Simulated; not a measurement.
System: a (110) slab cut from Ge (Fd-3m), 16 atoms in the cell. Starting structure of the relaxation:

```cif
data_structure
_symmetry_space_group_name_H-M 'P 1'
_symmetry_Int_Tables_number 1
_cell_length_a 8.0601
_cell_length_b 5.6994
_cell_length_c 23.0451
_cell_angle_alpha 90.000
_cell_angle_beta 90.000
_cell_angle_gamma 90.000
_cell_volume 1058.64
loop_
_atom_site_label
_atom_site_type_symbol
_atom_site_fract_x
_atom_site_fract_y
_atom_site_fract_z
_atom_site_occupancy
Ge1 Ge 0.25000 0.00000 0.36884 1
Ge2 Ge 0.75000 0.00000 0.36884 1
Ge3 Ge 0.50000 0.25000 0.36884 1
Ge4 Ge 0.00000 0.25000 0.36884 1
Ge5 Ge 0.50000 0.50000 0.45628 1
Ge6 Ge 0.00000 0.50000 0.45628 1
Ge7 Ge 0.75000 0.75000 0.45628 1
Ge8 Ge 0.25000 0.75000 0.45628 1
Ge9 Ge 0.75000 0.00000 0.54372 1
Ge10 Ge 0.25000 0.00000 0.54372 1
Ge11 Ge 0.00000 0.25000 0.54372 1
Ge12 Ge 0.50000 0.25000 0.54372 1
Ge13 Ge 0.00000 0.50000 0.63116 1
Ge14 Ge 0.50000 0.50000 0.63116 1
Ge15 Ge 0.25000 0.75000 0.63116 1
Ge16 Ge 0.75000 0.75000 0.63116 1
```

DFT PBE+D3(BJ), scalar-relativistic, plane waves, PAW, no spin polarisation, 4×5×1 k mesh, 420 eV cutoff, Gaussian smearing of 0.1 eV.

What does the potential across the slab give for the work function?

The work function is 4.60 eV, the same on both faces. The two vacuum levels agree, so the slab has no net dipole along its normal. The outermost atoms are 6.1 Å apart, which leaves 16.9 Å of vacuum in a cell 23.0 Å high.

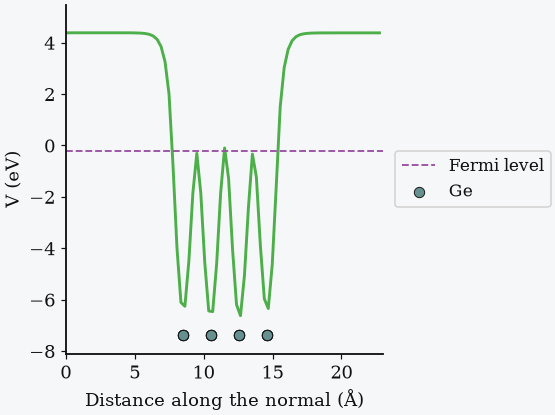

Plane-averaged electrostatic potential energy of an electron across the slab; circles at the bottom mark the heights of the atoms (positions after relaxation).

The PBE+D3(BJ) relaxation behind this (16 atoms in its input) took 2.5 min (wall time) on 4 threads of Intel Xeon at 2.5 GHz (Skylake/Cascade Lake), with a peak memory of 3 GiB. Launch command: `dft run input.yaml --threads 4 --pin off --max-ram 10240MiB --backend cpu --events-out ev --progress --plain --runs-dir out`. The host was shared with other jobs. The program was a development build.
